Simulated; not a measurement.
# Field-gradient calculation of IF$_{7}$ (part 1 of 2)

System: IF$_{7}$ (Aea2, 16 atoms in the cell).
Method: DFT, r2SCAN, plane-wave PAW, default files, scalar-relativistic, no spin polarisation.

The structure derives from a Materials Project entry. It belongs to a series of runs on one base structure; here: functional r2SCAN. Figures and captions count atoms from 1; the log counts them from 0 in places.

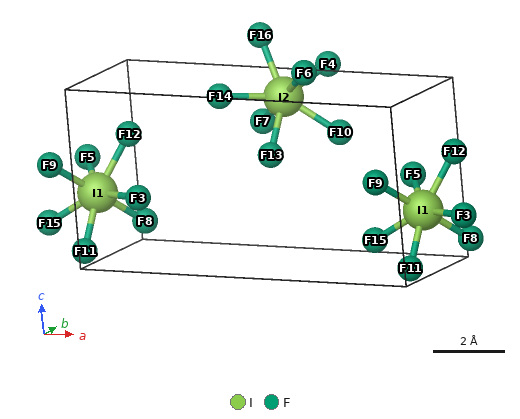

The structure (ball-and-stick view of the cell of the calculation, seen slightly off an axis; atoms are numbered from 1 in the order of the input). Near neighbours in the crystal (not all of them lie inside the picture): I has 7 F at 1.85 to 1.90 Å; F has 1 I at 1.85 to 1.90 Å.

Input file:
```yaml
crystal:
  lattice:
    - [9.787974, 0.0, 0.0]
    - [0.0, 4.418435, 3.413967]
    - [0.0, -4.418435, 3.413967]
  atoms:
    - { symbol: I, position: [0.0, 0.365969, 0.365969] }
    - { symbol: I, position: [0.5, 0.865969, 0.865969] }
    - { symbol: F, position: [0.160605, 0.179925, 0.383925] }
    - { symbol: F, position: [0.583705, 0.177803, 0.004523] }
    - { symbol: F, position: [0.916295, 0.677803, 0.504523] }
    - { symbol: F, position: [0.604599, 0.690265, 0.038565] }
    - { symbol: F, position: [0.395401, 0.038565, 0.690265] }
    - { symbol: F, position: [0.104599, 0.538565, 0.190265] }
    - { symbol: F, position: [0.895401, 0.190265, 0.538565] }
    - { symbol: F, position: [0.660605, 0.883925, 0.679925] }
    - { symbol: F, position: [0.0, 0.087224, 0.087224] }
    - { symbol: F, position: [0.083705, 0.504523, 0.677803] }
    - { symbol: F, position: [0.5, 0.587224, 0.587224] }
    - { symbol: F, position: [0.339395, 0.679925, 0.883925] }
    - { symbol: F, position: [0.839395, 0.383925, 0.179925] }
    - { symbol: F, position: [0.416295, 0.004523, 0.177803] }
kpoints:
  mp_grid: { grid: [3, 5, 5] }
scf:
  occupations: { method: fermi_dirac, width: 0.01 }
hamiltonian:
  xc: r2scan
  pseudopotentials: { kind: paw }
output:
  forces: true
  stress: true
  populations: true
  efg: { quadrupole_moments_barn: { I: -0.68822 }, contact_densities: true }
  write_density: true
  write_potential: true
  elf: true
  volumetric_format: npy
```

Hardware: 4 threads of Arm Neoverse N1, 54 GiB of memory available, shared host.

Launched with:
```bash
dft run input.yaml --threads 4 --pin off --max-ram 8192MiB --backend cpu --events-out ev --progress --plain --runs-dir out
```

Output:
```
I: output.efg is read without spin–orbit coupling, which moves field gradients at and beside such atoms by some per cent and up to a factor of two; PAW files take it under magnetization.noncollinear and magnetization.spin_orbit
Engine: dft, aarch64-unknown-linux-gnu
Pseudopotentials: kind: paw
Pseudopotential: I, paw, valence charge 17, recommended cutoff 500 eV (meta_gga), I.paw
Pseudopotential: F, paw, valence charge 7, recommended cutoff 500 eV (meta_gga), F.paw
Functional definition: r2SCAN
  parameter k0 = 0.174
  parameter k1 = 0.065
  parameter a1 = 4.9479
  exchange = r2scan_x(k0 = k0, k1 = k1, a1 = a1)
  correlation = r2scan_c
Crystal: 16 atoms, lattice volume = 295.291 Å³
Basis set: ecut = 500 eV, 7499 PW (Γ), exchange–correlation on 288×180×180 points (64 copies of the dense FFT grid, shifted against one another)
Bands: 82, of which v1, the nominal top of the filled ones, is band 66 counted from 1 (65 counted from 0)
Symmetry: 4 space group operations
Space group: Aea2 (ITA 41), of the structure as read, at distance tolerance 6.7e-5 Å
k-points: 18 of 75 (time reversal used)
Non-local potential: I, projectors of the file, l = 0: 2, l = 1: 2, l = 2: 2, l = 3: 2
Non-local potential: F, projectors of the file, l = 0: 2, l = 1: 2, l = 2: 1
PAW form: soft (Blöchl's): semilocal exchange-correlation on the pseudo side does not see the compensation charge
PAW frozen core: I, regenerated for the run's functional (the file was generated under x = pbe(κ = 0.804, μ = 0.2195149727645171), c = pbe(β = 0.06672455060314922))
PAW frozen core: F, regenerated for the run's functional (the file was generated under x = pbe(κ = 0.804, μ = 0.2195149727645171), c = pbe(β = 0.06672455060314922))
PAW one-centre angular grid: I, 590 points (default); XC on 160 Gauss nodes
PAW one-centre angular grid: F, 302 points (default); XC on 160 Gauss nodes
Initial density: superposition of atomic densities (neutral atoms: chi_scale 0, normalization atom), corrected by the library's trained network
Initial wavefunctions: pseudopotential atomic-orbital guess
Functional: x = r2scan, c = r2scan; τ floored in thin density (d = 2e-4 eV/Å³)
SCF iter   1: F=—  HF=-26374.436363 eV  |F-HF|=—  |Δ(HF+E_count)|=         —  Δρ=1.30e-2  dr2=4.39e-1  dr2_τ=7.68e-1  ethr=1.77e-3  ⟨swp⟩=7.0  Hψ=7339  notcnv=0  defer=42
preconditioner: auto → Resta (q_TF=auto, 2.386 Å⁻¹)  ε∞=2.6  [insulator: Δε(μ)=2.466 eV  Ē_g=18.301 eV  σ=0.010 eV  W_gap=1.00  n_scr=62 (ndim 8)  ℏωp=22.9 eV  f_vac=0.414  D(μ)=0.00/eV (n_scr^D=0)  ε∞_Penn≈2.6]
SCF iter   2: F=—  HF=-26374.583956 eV  |F-HF|=—  |Δ(HF+E_count)|=   1.48e-1  Δρ=6.70e-3  dr2=5.23e-2  dr2_τ=1.06e-2  ethr=3.33e-4  ⟨swp⟩=3.0  Hψ=2974  notcnv=0  defer=141
SCF iter   3: F=—  HF=-26374.588141 eV  |F-HF|=—  |Δ(HF+E_count)|=   4.18e-3  Δρ=2.92e-3  dr2=1.41e-2  dr2_τ=1.37e-3  ethr=3.96e-5  ⟨swp⟩=2.6  Hψ=2309  notcnv=0  defer=141
SCF iter   4: F=—  HF=-26374.590353 eV  |F-HF|=—  |Δ(HF+E_count)|=   2.21e-3  Δρ=9.94e-4  dr2=1.81e-3  dr2_τ=2.14e-4  ethr=1.07e-5  ⟨swp⟩=3.1  Hψ=2559  notcnv=0  defer=141
SCF iter   5: F=—  HF=-26374.590362 eV  |F-HF|=—  |Δ(HF+E_count)|=   9.02e-6  Δρ=2.27e-4  dr2=1.17e-4  dr2_τ=9.62e-6  ethr=1.37e-6  ⟨swp⟩=2.0  Hψ=2482  notcnv=0  defer=141
SCF iter   6: F=—  HF=-26374.590555 eV  |F-HF|=—  |Δ(HF+E_count)|=   1.93e-4  Δρ=5.43e-5  dr2=1.04e-5  dr2_τ=8.10e-7  ethr=8.83e-8  ⟨swp⟩=2.0  Hψ=2084  notcnv=0  defer=141
SCF iter   7: F=—  HF=-26374.590538 eV  |F-HF|=—  |Δ(HF+E_count)|=   1.66e-5  Δρ=4.88e-5  dr2=4.72e-6  dr2_τ=3.87e-7  ethr=7.92e-9  ⟨swp⟩=2.0  Hψ=2335  notcnv=0  defer=141
SCF iter   8: F=—  HF=-26374.590540 eV  |F-HF|=—  |Δ(HF+E_count)|=   1.44e-6  Δρ=1.81e-5  dr2=6.72e-7  dr2_τ=6.32e-8  ethr=3.58e-9  ⟨swp⟩=2.0  Hψ=2244  notcnv=0  defer=141
SCF iter   9: F=-26374.590540 eV  HF=-26374.590540 eV  |F-HF|=1.26e-7  |Δ(HF+E_count)|=   5.18e-7  Δρ=4.47e-6  dr2=4.88e-8  dr2_τ=4.37e-9  ethr=7.58e-11  ⟨swp⟩=20.0  Hψ=12439  notcnv=0
SCF 1 converged in 9 iterations: F = -26374.590540 eV  dr2 = 4.88e-8
  greatest PAW one-centre occupation: 0.999 electrons in one spin orbital (limit 2), on the I atom at site 0 (counted from 0), in its partial waves of l = 2
```

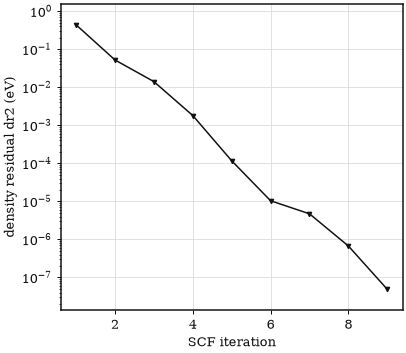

Convergence of the self-consistent field: density residual dr2 against the SCF iteration. The residual falls at every step.

```
SCF converged after 9 iterations
Free energy (F): -26374.590540 eV
Harris-Foulkes:  -26374.590540 eV  (|F-HF|=1.26e-7)
Internal energy: -26374.590540 eV  (E = F + TS)
E sigma→0 (E₀):  -26374.590540 eV
Fermi energy:    -1.013701 eV
--- Per-component energies (eV) ---
  E_band       = -2194.891880
  E_kinetic    = 3283.078643
  E_local      = -18315.153784  (includes V_loc(G=0)·N_el)
  E_nonlocal   = 846.455199
  E_hartree    = 7793.350796
  E_xc         = -1335.229250
  E_vxc        = -1889.537569  (∫ρ·V_xc dr)
  E_paw        = -12531.249812  (= ΣΔE_a)
  E_vpaw       = -1845.472389  (= ΣTr[D̂ρ^β])
  E_aug_tail   = 0.014383  (compensation charges beyond the density's cutoff)
  E_vtau       = 139.020410  (kinetic-family band-sum trace: ∫τ·v_τ [+ j·A + Jᵃ·Aᵃ] dr)
  E_ewald      = -6115.563339
  E_core_change = -0.293375  (= ΣΔE_core)
  E_smearing   = -0.000000  (= −TS)
  E_closure    = -0.000000  (closes the sum)
  Σ components = -26374.590540   (vs F -26374.590540, Δ=0.00e0)
--- Forces (eV/Å), atoms counted from 1 ---
  atom   1  I      0.00000000     0.00000000     0.01743103
  atom   2  I      0.00000000     0.00000000     0.01743103
  atom   3  F     -0.53356030     0.24448478     0.18562369
  atom   4  F     -0.26738362    -0.24813516    -0.50024718
  atom   5  F      0.26738362    -0.24813516    -0.50024718
  atom   6  F     -0.44458944     0.66424284    -0.01336195
  atom   7  F      0.44458944    -0.66424284    -0.01336195
  atom   8  F     -0.44458944    -0.66424284    -0.01336195
  atom   9  F      0.44458944     0.66424284    -0.01336195
  atom  10  F     -0.53356030    -0.24448478     0.18562369
  atom  11  F      0.00000000     0.00000000     0.63848846
  atom  12  F     -0.26738362     0.24813516    -0.50024718
  atom  13  F      0.00000000     0.00000000     0.63848846
  atom  14  F      0.53356030     0.24448478     0.18562369
  atom  15  F      0.53356030    -0.24448478     0.18562369
  atom  16  F      0.26738362     0.24813516    -0.50024718
  max |Σ_I F_I| component: 1.03e-4 eV/Å
--- Stress (GPa, compression-positive) ---
       -3.207239       0.000000       0.000000
        0.000000      -3.245680       0.000000
        0.000000       0.000000      -3.207217
  P = ⅓ Tr σ = -3.2200 GPa (-32.200 kbar)
--- PAW observables at the nuclei: V_zz in 10²¹ V/m², potentials from the cell's mean, atoms counted from 1 ---
  atom   1  I  V_zz =    +7.158174   η = 0.0245   by run symmetry: allowed   C_q = -119.1198 MHz
            electrostatic potential = -8873.632460 V   contact ρ = 1602879.309602 e/Å³
  atom   2  I  V_zz =    +7.158174   η = 0.0245   by run symmetry: allowed   C_q = -119.1198 MHz
            electrostatic potential = -8873.632460 V   contact ρ = 1602879.309602 e/Å³
  atom   3  F  V_zz =   +26.638090   η = 0.2805   by run symmetry: allowed
            electrostatic potential = -731.759670 V   contact ρ = 3123.862687 e/Å³
  atom   4  F  V_zz =   +26.569959   η = 0.2749   by run symmetry: allowed
            electrostatic potential = -731.786719 V   contact ρ = 3123.863616 e/Å³
  atom   5  F  V_zz =   +26.569959   η = 0.2749   by run symmetry: allowed
            electrostatic potential = -731.786719 V   contact ρ = 3123.863616 e/Å³
  atom   6  F  V_zz =   +26.013497   η = 0.0748   by run symmetry: allowed
            electrostatic potential = -730.491090 V   contact ρ = 3124.377025 e/Å³
  atom   7  F  V_zz =   +26.013497   η = 0.0748   by run symmetry: allowed
            electrostatic potential = -730.491090 V   contact ρ = 3124.377025 e/Å³
  atom   8  F  V_zz =   +26.013497   η = 0.0748   by run symmetry: allowed
            electrostatic potential = -730.491090 V   contact ρ = 3124.377025 e/Å³
  atom   9  F  V_zz =   +26.013497   η = 0.0748   by run symmetry: allowed
            electrostatic potential = -730.491090 V   contact ρ = 3124.377025 e/Å³
  atom  10  F  V_zz =   +26.638090   η = 0.2805   by run symmetry: allowed
            electrostatic potential = -731.759670 V   contact ρ = 3123.862687 e/Å³
  atom  11  F  V_zz =   +26.600055   η = 0.2875   by run symmetry: allowed
            electrostatic potential = -731.758167 V   contact ρ = 3123.809160 e/Å³
  atom  12  F  V_zz =   +26.569959   η = 0.2749   by run symmetry: allowed
            electrostatic potential = -731.786719 V   contact ρ = 3123.863616 e/Å³
  atom  13  F  V_zz =   +26.600055   η = 0.2875   by run symmetry: allowed
            electrostatic potential = -731.758167 V   contact ρ = 3123.809160 e/Å³
  atom  14  F  V_zz =   +26.638090   η = 0.2805   by run symmetry: allowed
            electrostatic potential = -731.759670 V   contact ρ = 3123.862687 e/Å³
  atom  15  F  V_zz =   +26.638090   η = 0.2805   by run symmetry: allowed
            electrostatic potential = -731.759670 V   contact ρ = 3123.862687 e/Å³
  atom  16  F  V_zz =   +26.569959   η = 0.2749   by run symmetry: allowed
            electrostatic potential = -731.786719 V   contact ρ = 3123.863616 e/Å³
--- Band table (eV; the first three rows and the last of 18) ---
  k-point 0: bands = ["-51.3271", "-51.3271", "-51.2090", "-51.2090", "-51.2086", "-51.2086", "-51.1593", "-51.1593", "-51.1580", "-51.1580", "-27.3730", "-27.3497", "-26.2022", "-26.1999", "-25.2087", "-25.1792", "-25.1593", "-25.1559", "-25.0527", "-25.0453", "-23.9924", "-23.9839", "-23.9597", "-23.9342", "-14.3245", "-14.2031", "-9.0489", "-9.0032", "-8.5810", "-8.5699", "-8.4827", "-8.4427", "-5.9216", "-5.8629", "-5.8624", "-5.8425", "-5.7212", "-5.7041", "-5.6227", "-5.6093", "-5.5080", "-5.4211", "-5.0661", "-4.9834", "-4.9447", "-4.9271", "-4.6887", "-4.5781", "-4.5371", "-4.4790", "-4.3929", "-4.2648", "-3.8336", "-3.8266", "-3.7998", "-3.7511", "-3.7133", "-3.6911", "-3.6810", "-3.6078", "-3.0959", "-3.0929", "-3.0351", "-3.0316", "-2.2467", "-2.1754", "0.1106", "0.5900", "5.5514", "5.6950", "6.3035", "6.3960", "6.5300", "6.5712", "7.5414", "9.3191", "9.3370", "11.4466", "11.5737", "11.6193", "12.7320", "12.7500"]
  k-point 1: bands = ["-51.3271", "-51.3271", "-51.2090", "-51.2090", "-51.2086", "-51.2086", "-51.1593", "-51.1593", "-51.1580", "-51.1580", "-27.3650", "-27.3460", "-26.2031", "-26.2014", "-25.2056", "-25.1812", "-25.1649", "-25.1613", "-25.0587", "-25.0527", "-23.9850", "-23.9801", "-23.9608", "-23.9379", "-14.2946", "-14.1957", "-9.0386", "-9.0085", "-8.5713", "-8.5559", "-8.4856", "-8.4514", "-5.9222", "-5.8672", "-5.8485", "-5.8268", "-5.7803", "-5.7349", "-5.6034", "-5.5514", "-5.4947", "-5.4506", "-5.0699", "-5.0512", "-4.9750", "-4.9628", "-4.6470", "-4.6250", "-4.4994", "-4.4496", "-4.4095", "-4.2786", "-3.8385", "-3.8330", "-3.7923", "-3.7572", "-3.7247", "-3.6890", "-3.6875", "-3.6179", "-3.1046", "-3.0968", "-3.0500", "-3.0481", "-2.2324", "-2.1748", "0.2304", "0.6135", "5.5922", "5.6947", "6.3157", "6.3747", "6.4516", "6.5524", "7.8619", "9.4147", "9.5911", "10.6475", "11.1457", "12.0905", "12.2529", "12.6274"]
```

Time and hardware: the run behind this (16 atoms in its input) needed 70 s of wall time on 4 threads of Arm Neoverse N1. The machine was shared with other jobs. The program was a development build.
